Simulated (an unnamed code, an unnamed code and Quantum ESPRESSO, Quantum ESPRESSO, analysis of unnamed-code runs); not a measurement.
**Al_i in AlN (P6_3mc): one cell, two programs (unnamed code and Quantum ESPRESSO)**

How far apart do two plane-wave programs put the levels and formation energies of Al_i in AlN (P6_3mc)? Both take a cell of 72 host atoms with 1 Al put in.

Calculated with the unnamed code and Quantum ESPRESSO; two programs on one cell.

### Step 1. The structure

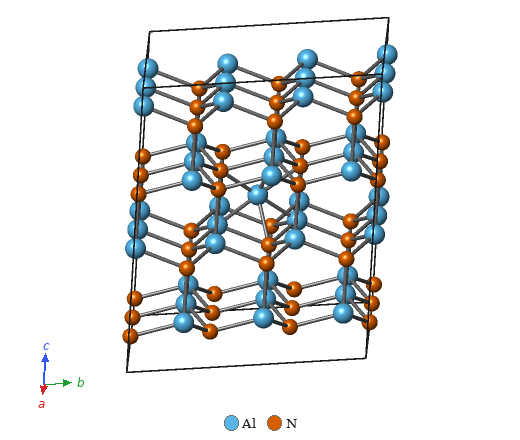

Start, viewed slightly off an axis; aluminium blue, nitrogen orange. Some periodic images of atoms are drawn too.

The cell holds 73 atoms: 37 Al and 36 N. Its edges and angles: a = 9.267 Å, b = 9.267 Å, c = 9.886 Å, α = 90.0°, β = 90.0°, γ = 120.0°. It derives from AlN (space group P6_3mc). Nearest the centre at fractional (0.768, 0.717, 0.095): Al73 at 0.00 Å, N71 at 1.81 Å, Al65 at 1.81 Å, Al62 at 1.81 Å, N60 at 1.81 Å, Al70 at 1.81 Å, N68 at 1.81 Å, N39 at 2.76 Å.

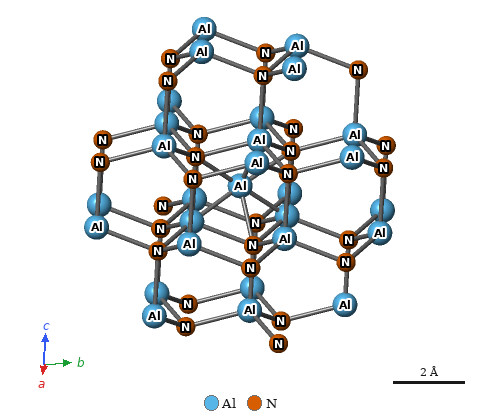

The atoms within 5 Å of the centre.

As a file:

```
CELL_PARAMETERS angstrom
9.26655 0.00000 0.00000
-4.63327 8.02507 0.00000
0.00000 0.00000 9.88609
ATOMIC_POSITIONS crystal
Al 0.22222 0.11111 0.24950
Al 0.11111 0.22222 0.49950
N 0.22222 0.11111 0.44050
N 0.11111 0.22222 0.19050
Al 0.22222 0.11111 0.74950
Al 0.11111 0.22222 0.99950
N 0.22222 0.11111 0.94050
N 0.11111 0.22222 0.69050
Al 0.22222 0.44444 0.24950
Al 0.11111 0.55556 0.49950
N 0.22222 0.44444 0.44050
N 0.11111 0.55556 0.19050
Al 0.22222 0.44444 0.74950
Al 0.11111 0.55556 0.99950
N 0.22222 0.44444 0.94050
N 0.11111 0.55556 0.69050
Al 0.22222 0.77778 0.24950
Al 0.11111 0.88889 0.49950
N 0.22222 0.77778 0.44050
N 0.11111 0.88889 0.19050
Al 0.22222 0.77778 0.74950
Al 0.11111 0.88889 0.99950
N 0.22222 0.77778 0.94050
N 0.11111 0.88889 0.69050
Al 0.55556 0.11111 0.24950
Al 0.44444 0.22222 0.49950
N 0.55556 0.11111 0.44050
N 0.44444 0.22222 0.19050
Al 0.55556 0.11111 0.74950
Al 0.44444 0.22222 0.99950
N 0.55556 0.11111 0.94050
N 0.44444 0.22222 0.69050
Al 0.55556 0.44444 0.24950
Al 0.44444 0.55556 0.49950
N 0.55556 0.44444 0.44050
N 0.44444 0.55556 0.19050
Al 0.55556 0.44444 0.74950
Al 0.44444 0.55556 0.99950
N 0.55556 0.44444 0.94050
N 0.44444 0.55556 0.69050
Al 0.55556 0.77778 0.24950
Al 0.44444 0.88889 0.49950
N 0.55556 0.77778 0.44050
N 0.44444 0.88889 0.19050
Al 0.55556 0.77778 0.74950
Al 0.44444 0.88889 0.99950
N 0.55556 0.77778 0.94050
N 0.44444 0.88889 0.69050
Al 0.88889 0.11111 0.24950
Al 0.77778 0.22222 0.49950
N 0.88889 0.11111 0.44050
N 0.77778 0.22222 0.19050
Al 0.88889 0.11111 0.74950
Al 0.77778 0.22222 0.99950
N 0.88889 0.11111 0.94050
N 0.77778 0.22222 0.69050
Al 0.88889 0.44444 0.24950
Al 0.77778 0.55556 0.49950
N 0.88889 0.44444 0.44050
N 0.77778 0.55556 0.19050
Al 0.88889 0.44444 0.74950
Al 0.77778 0.55556 0.99950
N 0.88889 0.44444 0.94050
N 0.77778 0.55556 0.69050
Al 0.88889 0.77778 0.24950
Al 0.77778 0.88889 0.49950
N 0.88889 0.77778 0.44050
N 0.77778 0.88889 0.19050
Al 0.88889 0.77778 0.74950
Al 0.77778 0.88889 0.99950
N 0.88889 0.77778 0.94050
N 0.77778 0.88889 0.69050
Al 0.76830 0.71749 0.09500
```

Known beforehand: the electronic dielectric constant, (4.48, 4.48, 4.71), and the static one, (8.13, 8.13, 9.66), computed on the host (DFPT, PBEsol (unnamed code)).

The cell's shortest repeat is 9.3 Å.

### Step 2. The unnamed code: the charge states

Each charge needs its own total energy at its own relaxed structure. The atoms start from small random displacements, which break the symmetry of the ideal sites. A uniform background keeps charged cells neutral.

Method: plane-wave PAW DFT, LDA. One state in full; the table below says how the others differ.

File input.yaml:

```yaml
crystal:
  lattice:
    - [9.2665478325, 8.54e-08, 0.0]
    - [-4.6332739902, 8.0250657856, 0.0]
    - [0.0, 0.0, 9.8860872122]
  atoms:
    - { symbol: Al, position: [0.2168663162, 0.1111539351, 0.2499183628] }
    - { symbol: Al, position: [0.1100562389, 0.2261732752, 0.5021899227] }
    - { symbol: "N", position: [0.221286753, 0.1068005716, 0.4370296895] }
    - { symbol: "N", position: [0.1136716614, 0.2276871511, 0.1929215021] }
    - { symbol: Al, position: [0.2252439044, 0.1111685746, 0.7537100727] }
    - { symbol: Al, position: [0.1059623651, 0.2174307719, 1.0014495214] }
    - { symbol: "N", position: [0.2193862061, 0.1083531681, 0.9448224987] }
    - { symbol: "N", position: [0.1097465935, 0.2261316816, 0.6880836879] }
    - { symbol: Al, position: [0.2176993962, 0.4431844638, 0.2528515759] }
    - { symbol: Al, position: [0.1126390971, 0.5514335144, 0.4977510755] }
    - { symbol: "N", position: [0.2263143749, 0.4505252615, 0.4409900956] }
    - { symbol: "N", position: [0.1145383785, 0.5540527655, 0.1934559468] }
    - { symbol: Al, position: [0.2227868698, 0.4500442071, 0.7502280727] }
    - { symbol: Al, position: [0.109610769, 0.5524918086, 1.0039058866] }
    - { symbol: "N", position: [0.2245463371, 0.4502121956, 0.9423372253] }
    - { symbol: "N", position: [0.1156984375, 0.5597962524, 0.6933931122] }
    - { symbol: Al, position: [0.2187865195, 0.7780424133, 0.2457142013] }
    - { symbol: Al, position: [0.110157377, 0.8834146675, 0.5012452293] }
    - { symbol: "N", position: [0.2244668954, 0.7838367065, 0.4414188227] }
    - { symbol: "N", position: [0.1121465913, 0.8887319641, 0.1855508838] }
    - { symbol: Al, position: [0.2175879221, 0.7785485801, 0.7512484405] }
    - { symbol: Al, position: [0.113991744, 0.8940979133, 1.0022648349] }
    - { symbol: "N", position: [0.2234789682, 0.7824657913, 0.9436694826] }
    - { symbol: "N", position: [0.11486458, 0.8950235377, 0.6911038545] }
    - { symbol: Al, position: [0.556624134, 0.1165954746, 0.2513183252] }
    - { symbol: Al, position: [0.4419161438, 0.2187514268, 0.503636001] }
    - { symbol: "N", position: [0.5598425395, 0.1168429548, 0.441966319] }
    - { symbol: "N", position: [0.4503911008, 0.2236822355, 0.1899828111] }
    - { symbol: Al, position: [0.558918033, 0.1125297245, 0.7537528215] }
    - { symbol: Al, position: [0.441708151, 0.2160065713, 0.9995202064] }
    - { symbol: "N", position: [0.5546494335, 0.1157919347, 0.941869609] }
    - { symbol: "N", position: [0.4418131167, 0.2251964459, 0.6926997558] }
    - { symbol: Al, position: [0.5542472039, 0.438874315, 0.2477079662] }
    - { symbol: Al, position: [0.4417728185, 0.5577818884, 0.502621044] }
    - { symbol: "N", position: [0.5554206144, 0.4488537383, 0.4376766939] }
    - { symbol: "N", position: [0.4382447653, 0.5524927338, 0.1899968382] }
    - { symbol: Al, position: [0.5577023359, 0.4442270528, 0.7540932574] }
    - { symbol: Al, position: [0.4424223122, 0.5505245729, 1.0024495039] }
    - { symbol: "N", position: [0.5509803547, 0.4410590029, 0.9372226624] }
    - { symbol: "N", position: [0.4407537424, 0.551364331, 0.6870673364] }
    - { symbol: Al, position: [0.5552757436, 0.7797116454, 0.2541657258] }
    - { symbol: Al, position: [0.4427347513, 0.8920817568, 0.4964593212] }
    - { symbol: "N", position: [0.5574260286, 0.7735839898, 0.4408991566] }
    - { symbol: "N", position: [0.4411455972, 0.8901107576, 0.187156471] }
    - { symbol: Al, position: [0.5513657447, 0.7739808669, 0.7528883754] }
    - { symbol: Al, position: [0.4484762023, 0.8893526886, 1.0030730608] }
    - { symbol: "N", position: [0.5511550057, 0.7725058145, 0.9383696746] }
    - { symbol: "N", position: [0.4435751815, 0.8831113081, 0.6905148116] }
    - { symbol: Al, position: [0.8844245439, 0.1051194724, 0.249332395] }
    - { symbol: Al, position: [0.7743141133, 0.2195858301, 0.4953844239] }
    - { symbol: "N", position: [0.8849924938, 0.1063723792, 0.4434531981] }
    - { symbol: "N", position: [0.7735760934, 0.223351014, 0.1883110856] }
    - { symbol: Al, position: [0.8906759624, 0.1112574071, 0.7447078871] }
    - { symbol: Al, position: [0.7721440727, 0.2187833577, 1.0015818915] }
    - { symbol: "N", position: [0.8949334036, 0.1153690826, 0.9409011078] }
    - { symbol: "N", position: [0.7804558889, 0.2280196676, 0.6923389198] }
    - { symbol: Al, position: [0.8930412539, 0.4465478654, 0.2532726664] }
    - { symbol: Al, position: [0.7759703642, 0.5595611999, 0.4980016737] }
    - { symbol: "N", position: [0.8914043388, 0.4505825825, 0.4411931096] }
    - { symbol: "N", position: [0.7800620201, 0.5588167772, 0.186232245] }
    - { symbol: Al, position: [0.8932168983, 0.4496677793, 0.7517411037] }
    - { symbol: Al, position: [0.7836331772, 0.5591036455, 1.0011296534] }
    - { symbol: "N", position: [0.8850384593, 0.4453120978, 0.9375050855] }
    - { symbol: "N", position: [0.777183052, 0.5548424941, 0.6854784858] }
    - { symbol: Al, position: [0.890551414, 0.775260416, 0.2532312028] }
    - { symbol: Al, position: [0.7779236969, 0.8935192924, 0.4967971368] }
    - { symbol: "N", position: [0.8916652497, 0.7747753226, 0.4386103175] }
    - { symbol: "N", position: [0.7739856666, 0.8912679919, 0.1902839825] }
    - { symbol: Al, position: [0.8896380417, 0.7830654353, 0.7475016315] }
    - { symbol: Al, position: [0.7725663742, 0.8886021624, 0.9977820332] }
    - { symbol: "N", position: [0.885874031, 0.7738405201, 0.9442930055] }
    - { symbol: "N", position: [0.78324079, 0.8905961289, 0.6882636589] }
    - { symbol: Al, position: [0.769940303, 0.7131022793, 0.0947762933] }
total_charge: 1
basis:
  ecutwfc: 420
  xc_grid: 2
hamiltonian:
  xc: lda
kpoints:
  mp_grid: { grid: [1, 1, 1], shift: [0.25, 0.25, 0.25] }
scf:
  occupations: { method: fixed }
  max_iter: 100
output:
  forces: true
  eigenvalues: unsolved
  write_density: true
  write_potential: true
  volumetric_format: npy
relax:
  f_tol: 0.02
  max_steps: 70
```

Run with:

```sh
$ dft run input.yaml --threads 4 --pin off --max-ram 7536MiB --backend cpu --events-out ev --progress --plain --runs-dir out
```

Numbers of over 12 decimals in the logs are rounded to 6 here.

Log:

```text
[... repeated set-up lines and file paths are left out, and long positions are rounded to six places ...]
settings of this run that can trade accuracy for cost: output.eigenvalues: unsolved. Do not mix this run's numbers with those of runs without the same settings; the input reference describes each key
The last accepted step is kept in <dir> (removed where the run ends without a failure and the disk answers)
Engine: dft, aarch64-unknown-linux-gnu
Pseudopotentials: kind: paw
Pseudopotential: Al, paw, valence charge 3, recommended cutoff 420 eV (normal), Al.paw
Pseudopotential: N, paw, valence charge 5, recommended cutoff 420 eV (normal), N.paw
Functional definition: SPW92
  exchange = slater_x
  correlation = pw_c
Crystal: 73 atoms, lattice volume = 735.175 Å³
Basis set: ecut = 420 eV, 14445 PW (Γ), exchange–correlation on 128×128×144 points (8 copies of the dense FFT grid, shifted against one another)
[...]
- { symbol: Al, position: [0.114177, 0.225106, 0.500877] }
    [... 30 atoms left out ...]
    - { symbol: Al, position: [0.550895, 0.434222, 0.258269] }
    [... 4 atoms left out ...]
    - { symbol: Al, position: [0.444105, 0.559761, 0.982764] }
    [... 8 atoms left out ...]
    - { symbol: N, position: [0.535485, 0.775592, 0.913992] }
    [... 12 atoms left out ...]
    - { symbol: N, position: [0.778608, 0.568634, 0.192397] }
    [... 1 atom left out ...]
    - { symbol: Al, position: [0.783289, 0.559342, 0.982416] }
    [... 2 atoms left out ...]
    - { symbol: Al, position: [0.915669, 0.787904, 0.280443] }
    [... 2 atoms left out ...]
    - { symbol: N, position: [0.773757, 0.878597, 0.255799] }
    [... 1 atom left out ...]
    - { symbol: Al, position: [0.768347, 0.870516, 0.937594] }
    - { symbol: N, position: [0.906823, 0.776000, 0.914789] }
    [... 1 atom left out ...]
    - { symbol: Al, position: [0.688290, 0.707993, 0.132763] }
settings of this run that can trade accuracy for cost: output.eigenvalues: unsolved. Do not mix this run's numbers with those of runs without the same settings; the input reference describes each key
[key lines of the parts left out:]
SCF converged after 6 iterations
Free energy (F): -32550.868478 eV
Fermi energy:    10.161504 eV
```

It took 1.8 min on 4 threads of Arm Neoverse V1, shared host; peak memory 1.1 GiB; 6.6 min of CPU time.

The runs, on 4 threads of Arm Neoverse V1, shared host:

```
charge  moment held (μB)                k-points  occupations    outcome  force calls  largest force component (eV/Å)     time
    +1           no spin  one point at (¼, ¼, ¼)        fixed  converged           14                           0.011  1.8 min
     0                 1  one point at (¼, ¼, ¼)        fixed  converged           14                           0.010  4.1 min
    +2                 1  one point at (¼, ¼, ¼)        fixed  converged           10                          0.0092  2.5 min
    +3           no spin  one point at (¼, ¼, ¼)        fixed  converged           10                          0.0082     67 s
```

(Continued in part 2 of 2.)

[Logs are printed without paths, hosts, clocks, repeated set-up lines and the standing remarks that a program may print on its own settings, such as how far it seeks lower states.]

[Hosts, paths, dates, database ids (printed as entryN), source tags and the programs' standing remarks are cut or masked in the printed files.]

[Where a table of states has a column of steps, it counts the stored structures, which are thinned; the runs took as many ionic steps or more.]

[For some hosts the program warned that the k-mesh of the response run may be too coarse for force constants and the static dielectric constant; such warnings are not shown here.]

[This study's Quantum ESPRESSO runs used version 7.5.]
